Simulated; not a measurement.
# One crystal, many levels of theory: WSe2 (layered bulk) (P6_3/mmc)

Aim: the gap of WSe2 (layered bulk) (P6_3/mmc) at several levels of theory on one structure, with the time that each takes.

Program: an electronic-structure code. Level of theory: density functionals, hybrids and G0W0, plane waves, PAW. Results are calculated unless marked as measured.

**The experiments to reproduce.**

- Gap 1.65 eV: direct gap (A transition); photoreflectance; 295 K; bulk crystal (commercial Bridgman-grown bulk crystal) (“Photoacoustic and modulated reflectance studies of indirect and direct band gap in van der Waals crystals”, 2017, pmc:5684221).

- Gap 1.3 eV: indirect gap, valence band maximum at Gamma to conduction band minimum at Q (between Gamma and K); time-resolved ARPES, 1.59 eV pump and 30 eV probe; bulk crystal (“Time-resolved XUV ARPES with tunable 24–33 eV laser pulses at 30 meV resolution”, 2019, pmc:6684652).

- Gap 1.614 eV: optical gap from dominant PL peak (768 nm); photoluminescence, 532 nm excitation; 300 K; film (about 10 nm thick film by selenisation of sputtered W on SiO2/Si) (“Growth of Large Area WSe2 and Observation of Photogenerated Inversion Layer in DMOS Configuration”, 2024, arxiv:2410.19127).

**1. The structure**

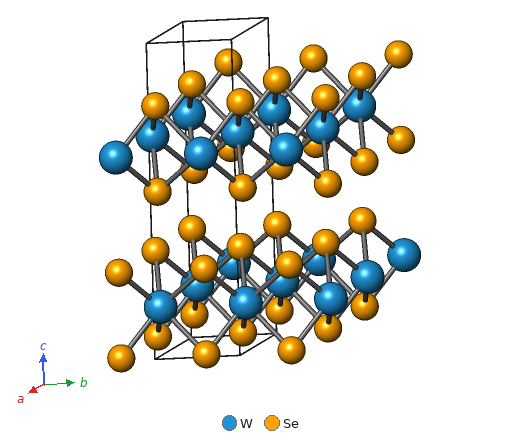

The starting structure, seen slightly off an axis (tungsten blue, selenium orange). 3×3×1 cells are drawn.

The structure was relaxed with PBEsol-D3(BJ). The runs that relaxed it are not among those shown. Spin-orbit coupling is left out unless a step names it.

The logs state that the PAW files were generated under PBE.

**2. PBEsol on the 12×12×2 mesh**

Levels along a band path and on the mesh show where this functional puts the band edges.

This step: DFT, PBEsol, plane waves, PAW; PAW set soft_1.

input.yaml

```yaml
crystal:
  lattice:
    - [3.2306754271, 0.0, 0.0]
    - [-1.6153377135, 2.7978469912, 0.0]
    - [0.0, 0.0, 12.4136638]
  atoms:
    - { symbol: W, position: [0.3333333333, 0.6666666667, 0.25] }
    - { symbol: Se, position: [0.6666666667, 0.3333333333, 0.3854146476] }
    - { symbol: Se, position: [0.6666666667, 0.3333333333, 0.1145853524] }
    - { symbol: W, position: [0.6666666667, 0.3333333333, 0.75] }
    - { symbol: Se, position: [0.3333333333, 0.6666666667, 0.8854146476] }
    - { symbol: Se, position: [0.3333333333, 0.6666666667, 0.6145853524] }
kpoints:
  mp_grid: { grid: [12, 12, 2] }
  band_path:
    path:
      - [[0.0, 0.0, 0.0], [0.5, 0.0, 0.0], [0.33333333, 0.33333333, 0.0], [0.0, 0.0, 0.0], [0.0, 0.0, 0.5], [0.5, 0.0, 0.5], [0.33333333, 0.33333333, 0.5], [0.0, 0.0, 0.5]]
      - [[0.5, 0.0, 0.5], [0.5, 0.0, 0.0]]
      - [[0.33333333, 0.33333333, 0.5], [0.33333333, 0.33333333, 0.0]]
    npoints: 10
hamiltonian:
  xc: pbesol
  pseudopotentials: { kind: paw, paw: { folder: soft_1 }, xc_functional: pbe }
scf:
  occupations: { method: fermi_dirac, width: 0.02 }
  n_extra_bands: 6
output:
  eigenvalues: true
  forces: true
  stress: true
  write_density: true
  write_potential: true
  elf: true
  volumetric_format: npy
```

The run is started by

```bash
$ dft run input.yaml --threads 3 --pin off --max-ram 92160MiB --backend cuda --events-out ev --progress --plain --runs-dir out --devices 1 --max-vram 13GiB
```

Numbers of over 12 decimals in the logs are rounded to 6 here.

The program printed:

```text
scf.n_extra_bands = 6 over 46 filled bands (N_el = 92.0): the run solves 52 bands
GPUs: using 1 of 1 available (devices: 1).
Engine: dft, x86_64-unknown-linux-gnu
Pseudopotentials: kind: paw
Pseudopotential: W, paw, valence charge 14, recommended cutoff 420 eV (normal), soft_1/W.paw
Pseudopotential: Se, paw, valence charge 16, recommended cutoff 420 eV (normal), soft_1/Se.paw
Functional definition: PBEsol
  exchange = pbesol_x
  correlation = pbesol_c
device memory: the entry about to start is reckoned to put 4.0 GiB on a device that reports 50.9 GiB free (of which the cap on the GPU budget leaves the run 13.0 GiB)
GPU FFT provider: cuFFT
GPU libraries: cuBLAS 13.8.2, cuFFT 12.4.0, cuSOLVER 12.3.4
Crystal: 6 atoms, lattice volume = 112.206 Å³
Basis set: ecut = 420 eV, 2249 PW (Γ), exchange–correlation on 48×48×180 points (8 copies of the dense FFT grid, shifted against one another)
Bands: 52, of which v1, the nominal top of the filled ones, is band 46 counted from 1 (45 counted from 0)
Symmetry: 24 space group operations
Space group: P63/mmc (ITA 194), of the structure as read, at distance tolerance 4.8e-5 Å
k-points: 38 of 288
Non-local potential: W, projectors of the file, l = 0: 3, l = 1: 2, l = 2: 2, l = 3: 1
Non-local potential: Se, projectors of the file, l = 0: 2, l = 1: 2, l = 2: 3, l = 3: 1
PAW form: soft (Blöchl's): semilocal exchange-correlation on the pseudo side does not see the compensation charge
PAW frozen core: W, regenerated for the run's functional, and the local potential with it (the file was generated under x = pbe(κ = 0.804, μ = 0.219515), c = pbe(β = 0.066725))
PAW frozen core: Se, regenerated for the run's functional, and the local potential with it (the file was generated under x = pbe(κ = 0.804, μ = 0.219515), c = pbe(β = 0.066725))
PAW one-centre angular grid: W, 590 points (default); XC on 64 Gauss nodes
PAW one-centre angular grid: Se, 590 points (default); XC on 64 Gauss nodes
Initial density: superposition of atomic densities (chi_scale 0.1, normalization cell, long waves kept (reshape's long-wave potential 0.03 eV rms))
Initial wavefunctions: pseudopotential atomic-orbital guess
GPU buffer pool allocated for 51840 grid points (all kernels)
GPU transforms: local potential and band sums: pruned to the plane-wave sphere, on 24×24×90
Functional: x = pbesol(κ = 0.804, μ = 0.123457), c = pbesol(β = 0.046)
SCF iter   1: F=—  HF=-42216.791955 eV  |F-HF|=—  |Δ(HF+E_count)|=         —  Δρ=3.98e-2  dr2=6.87e0  ethr=3.10e-3  ⟨swp⟩=6.0  Hψ=6991  notcnv=0
preconditioner: auto → Resta (q_TF=auto, 2.639 Å⁻¹)  ε∞=7.7  [insulator: Δε(μ)=0.749 eV  Ē_g=8.102 eV  σ=0.020 eV  W_gap=1.00  n_scr=40 (ndim 8)  ℏωp=21.0 eV  f_vac=0.005  D(μ)=0.00/eV (n_scr^D=0)  ε∞_Penn≈7.7]
SCF iter   2: F=—  HF=-42215.887241 eV  |F-HF|=—  |Δ(HF+E_count)|=   9.05e-1  Δρ=2.21e-2  dr2=1.95e0  ethr=3.10e-3  ⟨swp⟩=2.2  Hψ=2664  notcnv=0
SCF iter   3: F=—  HF=-42215.492417 eV  |F-HF|=—  |Δ(HF+E_count)|=   3.95e-1  Δρ=3.99e-3  dr2=2.27e-2  ethr=2.12e-3  ⟨swp⟩=2.8  Hψ=2795  notcnv=0
SCF iter   4: F=—  HF=-42215.489542 eV  |F-HF|=—  |Δ(HF+E_count)|=   2.87e-3  Δρ=1.19e-3  dr2=2.82e-3  ethr=2.47e-5  ⟨swp⟩=2.0  Hψ=4223  notcnv=0  defer=19
SCF iter   5: F=—  HF=-42215.488656 eV  |F-HF|=—  |Δ(HF+E_count)|=   8.86e-4  Δρ=5.47e-4  dr2=5.34e-4  ethr=3.06e-6  ⟨swp⟩=2.0  Hψ=3836  notcnv=0  defer=19
SCF iter   6: F=—  HF=-42215.489013 eV  |F-HF|=—  |Δ(HF+E_count)|=   3.56e-4  Δρ=1.74e-4  dr2=3.53e-5  ethr=5.81e-7  ⟨swp⟩=2.0  Hψ=3629  notcnv=0  defer=19
SCF iter   7: F=—  HF=-42215.489003 eV  |F-HF|=—  |Δ(HF+E_count)|=   9.48e-6  Δρ=5.45e-5  dr2=2.61e-6  ethr=3.83e-8  ⟨swp⟩=2.3  Hψ=3410  notcnv=0  defer=19
SCF iter   8: F=-42215.489006 eV  HF=-42215.489006 eV  |F-HF|=1.16e-7  |Δ(HF+E_count)|=   2.56e-6  Δρ=1.14e-5  dr2=9.31e-8  ethr=1.09e-10  ⟨swp⟩=10.6  Hψ=16568  notcnv=0
SCF 1 converged in 8 iterations: F = -42215.489006 eV  dr2 = 9.31e-8
[...]
device memory: the entry about to start is reckoned to put 2.5 GiB on a device that reports 48.8 GiB free (of which the cap on the GPU budget leaves the run 13.0 GiB)
NSCF: frozen V_eff on 93 k-points
SCF converged after 8 iterations
Free energy (F): -42215.489006 eV
Harris-Foulkes:  -42215.489006 eV  (|F-HF|=1.16e-7)
Internal energy: -42215.489006 eV  (E = F + TS)
E sigma→0 (E₀):  -42215.489006 eV
Fermi energy:    14.318520 eV
--- Per-component energies (eV) ---
  E_band       = -1603.288465
  E_kinetic    = 1295.701743
  E_local      = -11272.069695  (includes V_loc(G=0)·N_el)
  E_nonlocal   = -1455.827394
  E_hartree    = 5871.514231
  E_xc         = -874.490223
  E_vxc        = -829.481238  (∫ρ·V_xc dr)
  E_paw        = -25247.280162  (= ΣΔE_a)
  E_vpaw       = -1084.637156  (= ΣTr[D̂ρ^β])
  E_aug_tail   = -0.001149  (compensation charges beyond the density's cutoff)
  E_ewald      = -10537.513880
  E_core_change = 4.477523  (= ΣΔE_core)
  E_smearing   = -0.000000  (= −TS)
  E_closure    = 0.000000  (closes the sum)
  Σ components = -42215.489006   (vs F -42215.489006, Δ=0.00e0)
--- Forces (eV/Å), atoms counted from 1 ---
  atom   1  W     -0.00000000     0.00000000     0.00000000
  atom   2  Se     0.00000000    -0.00000000    -0.01572896
  atom   3  Se     0.00000000    -0.00000000     0.01572896
  atom   4  W      0.00000000    -0.00000000     0.00000000
  atom   5  Se    -0.00000000     0.00000000    -0.01572896
  atom   6  Se    -0.00000000     0.00000000     0.01572896
  max |Σ_I F_I| component: 1.39e-17 eV/Å
--- Stress (GPa, compression-positive) ---
        4.140330      -0.000000       0.000000
       -0.000000       4.140330       0.000000
        0.000000       0.000000       4.257871
  P = ⅓ Tr σ = 4.1795 GPa (41.795 kbar)
--- Band table (eV; the first three rows and the last of 38) ---
  k-point 0: bands = [... 42 lower, 12.5041, 12.5093, 13.2007, 13.9836, 16.6451, 16.6451, 16.6619, 16.6619, ... 2 higher]
  k-point 1: bands = [... 42 lower, 12.4531, 12.4531, 13.7970, 13.7970, 16.6339, 16.6339, 16.6339, 16.6339, ... 2 higher]
  k-point 2: bands = [... 42 lower, 12.4176, 12.5533, 13.2999, 13.7611, 16.4284, 16.4716, 16.4891, 16.5055, ... 2 higher]
  k-point 37: bands = [... 42 lower, 11.0054, 11.0054, 13.4789, 13.4789, 15.4107, 15.4107, 16.1625, 16.1625, ... 2 higher]
```

Elapsed: 11 s, on 1 × NVIDIA H100 80GB HBM3 (shared by 6 runs) with 3 threads of AMD EPYC 7R13 (Zen 3), shared host; peak memory 1 GiB; 6.6 s of CPU time.

Numbers from this step:

```
pressure             : 4.180 GPa
filled bands         : 46
gap                  : 0.7057 eV
valence top at       : Γ
conduction bottom at : k = (0.167, 0.167, 0.000)
least direct gap     : 1.653 eV
```

Over mesh and path the gap is 0.706 eV, from k = Γ to k = (0.167, 0.167, 0.000). The least direct gap found is 1.653 eV, at k = (0.333, 0.333, 0.000). The pressure in this cell is 4 GPa; the cell is kept.

**3. PBEsol+SOC on the 12×12×2 mesh**

This run has two-component orbitals with spin-orbit coupling.

This step: DFT, PBEsol with spin-orbit coupling, plane waves, PAW; PAW set soft_1.

input.yaml

```yaml
crystal:
  lattice:
    - [3.2306754271, 0.0, 0.0]
    - [-1.6153377135, 2.7978469912, 0.0]
    - [0.0, 0.0, 12.4136638]
  atoms:
    - { symbol: W, position: [0.3333333333, 0.6666666667, 0.25] }
    - { symbol: Se, position: [0.6666666667, 0.3333333333, 0.3854146476] }
    - { symbol: Se, position: [0.6666666667, 0.3333333333, 0.1145853524] }
    - { symbol: W, position: [0.6666666667, 0.3333333333, 0.75] }
    - { symbol: Se, position: [0.3333333333, 0.6666666667, 0.8854146476] }
    - { symbol: Se, position: [0.3333333333, 0.6666666667, 0.6145853524] }
kpoints:
  mp_grid: { grid: [12, 12, 2] }
  band_path:
    path:
      - [0.0, 0.0, 0.0]
      - [0.5, 0.0, 0.0]
      - [0.33333333, 0.33333333, 0.0]
      - [0.0, 0.0, 0.5]
      - [0.5, 0.0, 0.5]
      - [0.33333333, 0.33333333, 0.5]
      - [0.1666666667, 0.1666666667, 0.0]
    npoints: 1
hamiltonian:
  xc: pbesol
  pseudopotentials: { kind: paw_fr, paw: { folder: soft_1 }, xc_functional: pbe }
scf:
  occupations: { method: fermi_dirac, width: 0.02 }
  n_extra_bands: 12
magnetization:
  noncollinear: true
  spin_orbit: true
output:
  eigenvalues: true
  forces: true
  stress: true
```

The program printed:

```text
[...]
GPUs: using 1 of 1 available (devices: 1).
[...]
non-collinear run that drives no moment, with spin-orbit: no starting moment large enough to seed its density (crystal.atoms[].spin), no starting occupations that ask for one, no magnetisation constraint and no magnetic field, so the semilocal B_xc is pinned to zero
[...]
GPU FFT provider: cuFFT
GPU libraries: cuBLAS 13.8.2, cuFFT 12.4.0, cuSOLVER 12.3.4
Crystal: 6 atoms, lattice volume = 112.206 Å³
Basis set: ecut = 420 eV, 2249 PW (Γ), exchange–correlation on 48×48×180 points (8 copies of the dense FFT grid, shifted against one another)
Bands: 104, of which v1, the nominal top of the filled ones, is band 92 counted from 1 (91 counted from 0)
Symmetry: 24 space group operations + 24 with time reversal
[...]
k-points: 38 of 288
[...]
atom   2  Se     0.00000000    -0.00000000    -0.00324070
  atom   3  Se     0.00000000    -0.00000000     0.00324070
  atom   4  W      0.00000000    -0.00000000     0.00000000
  atom   5  Se    -0.00000000     0.00000000    -0.00324070
  atom   6  Se    -0.00000000     0.00000000     0.00324070
  max |Σ_I F_I| component: 3.06e-17 eV/Å
--- Stress (GPa, compression-positive) ---
        4.120708       0.000000       0.000000
       -0.000000       4.120708       0.000000
        0.000000       0.000000       4.328853
  P = ⅓ Tr σ = 4.1901 GPa (41.901 kbar)
--- Band table (eV; the first three rows and the last of 38) ---
  k-point 0: bands = [... 88 lower, 13.1837, 13.1837, 14.0523, 14.0523, 16.4710, 16.4710, 16.5653, 16.5653, ... 8 higher]
  k-point 1: bands = [... 88 lower, 13.8478, 13.8478, 13.8478, 13.8478, 16.4863, 16.4863, 16.4863, 16.4863, ... 8 higher]
  k-point 2: bands = [... 88 lower, 13.2904, 13.2904, 13.8215, 13.8215, 16.3557, 16.3557, 16.4219, 16.4219, ... 8 higher]
  k-point 37: bands = [... 88 lower, 13.2807, 13.2807, 13.6948, 13.6948, 15.3406, 15.3406, 15.4034, 15.4034, ... 8 higher]
[key lines of the parts left out:]
SCF converged after 9 iterations
Magnetization: |M| = 0.0000 μB,  M = (+0.0000, +0.0000, +0.0000) μB
Free energy (F): -42264.381745 eV
Fermi energy:    14.354507 eV
```

Run time: 17 s. Hardware: 1 × NVIDIA H100 80GB HBM3 (shared by 6 runs) with 3 threads; peak memory 1.1 GiB; 27 s of CPU time.

This step gave:

* pressure: 4.190 GPa
* gap: 0.6405 eV
* valence top at: Γ
* conduction bottom at: k = (0.167, 0.167, 0.000)
* least direct gap: 1.356 eV

Over mesh and listed points the gap is 0.640 eV, from k = Γ to k = (0.167, 0.167, 0.000). The least direct gap found is 1.356 eV, at k = (0.333, 0.333, 0.000). The pressure in this cell is 4 GPa; the cell is kept. PBEsol+SOC against PBEsol: 0.640 − 0.706 = −0.066 eV, with the same mesh, set of files (read in its fully relativistic form for the spin-orbit run) and cutoff, and both edges at the same k points. The spin-orbit run sees mesh and listed points alone, so its gap is an upper bound: the coupling can move an edge off these points, and the change over the zone, its sign included where it is small, is not known.

**4. HSE06 on the 6×6×2 mesh**

HSE06 mixes in a quarter of exact exchange at short range.

This step: DFT, HSE06, plane waves, PAW; PAW set soft_1.

Edit input.yaml of step 3 so:

```diff
@@ -13,3 +13,3 @@
 kpoints:
-  mp_grid: { grid: [12, 12, 2] }
+  mp_grid: { grid: [6, 6, 2] }
   band_path:
@@ -25,13 +25,8 @@
 hamiltonian:
-  xc: pbesol
-  pseudopotentials: { kind: paw_fr, paw: { folder: soft_1 }, xc_functional: pbe }
+  xc: hse06
+  pseudopotentials: { kind: paw, paw: { folder: soft_1 } }
 scf:
-  occupations: { method: fermi_dirac, width: 0.02 }
-  n_extra_bands: 12
-magnetization:
-  noncollinear: true
-  spin_orbit: true
+  occupations: { method: fixed }
+  n_extra_bands: 6
 output:
   eigenvalues: true
-  forces: true
-  stress: true
```

The program printed:

```text
[...]
GPUs: using 1 of 1 available (devices: 1).
[...]
davidson cushion auto → on  (no smearing: the cushion is to keep the highest requested band from converging to the state above it; pin scf.eigensolver.cushion to override)
[...]
GPU FFT provider: cuFFT
GPU libraries: cuBLAS 13.8.2, cuFFT 12.4.0, cuSOLVER 12.3.4
Crystal: 6 atoms, lattice volume = 112.206 Å³
Basis set: ecut = 420 eV, 2249 PW (Γ)
[...]
Fermi energy:    13.837249 eV
[...]
--- Band table (eV; the first three rows and the last of 14) ---
  k-point 0: bands = [... 42 lower, 12.1569, 12.2084, 12.8126, 13.8372, 17.0910, 17.0910, 17.1135, 17.1135, ... 2 higher]
  k-point 1: bands = [... 42 lower, 12.0976, 12.0976, 13.5909, 13.5909, 17.0907, 17.0907, 17.0907, 17.0907, ... 2 higher]
  k-point 2: bands = [... 42 lower, 11.6206, 12.2931, 12.5944, 12.9072, 15.9995, 16.5217, 16.6818, 16.7349, ... 2 higher]
  k-point 13: bands = [... 42 lower, 10.4210, 10.4210, 13.2951, 13.2951, 15.7270, 15.7270, 16.6397, 16.6397, ... 2 higher]
[key lines of the parts left out:]
Free energy (F): -42659.058408 eV
```

Wall time 34 s (1 × NVIDIA H100 80GB HBM3 (shared by 6 runs) with 3 threads); peak memory 1.5 GiB; 59 s of CPU time.

This step gave:

| Quantity | Value |
| --- | --- |
| gap | 1.172 eV |
| valence top at | Γ |
| conduction bottom at | k = (0.167, 0.167, 0.000) |
| least direct gap | 2.167 eV |
| exact-exchange fraction | 0.25 |

Over mesh and listed points the gap is 1.172 eV, from k = Γ to k = (0.167, 0.167, 0.000). The least direct gap found is 2.167 eV, at k = (0.333, 0.333, 0.000). HSE06 against PBEsol: 1.172 − 0.706 = +0.466 eV. The runs also differ in mesh (12×12×2 and 6×6×2), so how much of this comes from the functional alone is not known.

[end of part 1 of 2]

[Paths, hosts, dates, memory and timing lines, banners, echoed tables and standing remarks are left out of the program output.]

[Logs are printed without paths, hosts, clocks, repeated set-up lines and the standing remarks that a program may print on its own settings, such as how far it seeks lower states.]

[Runs of the session that timed out or met a known fault of the program may be left out.]

[Cells called generated may have been cut or substituted from an entry of the Crystallography Open Database or the Materials Project.]

[Hosts, paths, dates, database ids (printed as entryN), source tags and the programs' standing remarks are cut or masked in the printed files.]

[Where an RPA ε∞ is given, it is that of the G0W0 mesh and is not shown converged in it. Names of k-points follow the symmetry that the program found, which can be lower than the space group named. Band edges on a path are those of the sampled points; other points can move an edge, and change direct to indirect where valleys lie close.]

[Hybrid gaps are those of their k-mesh and are not shown converged in it.]
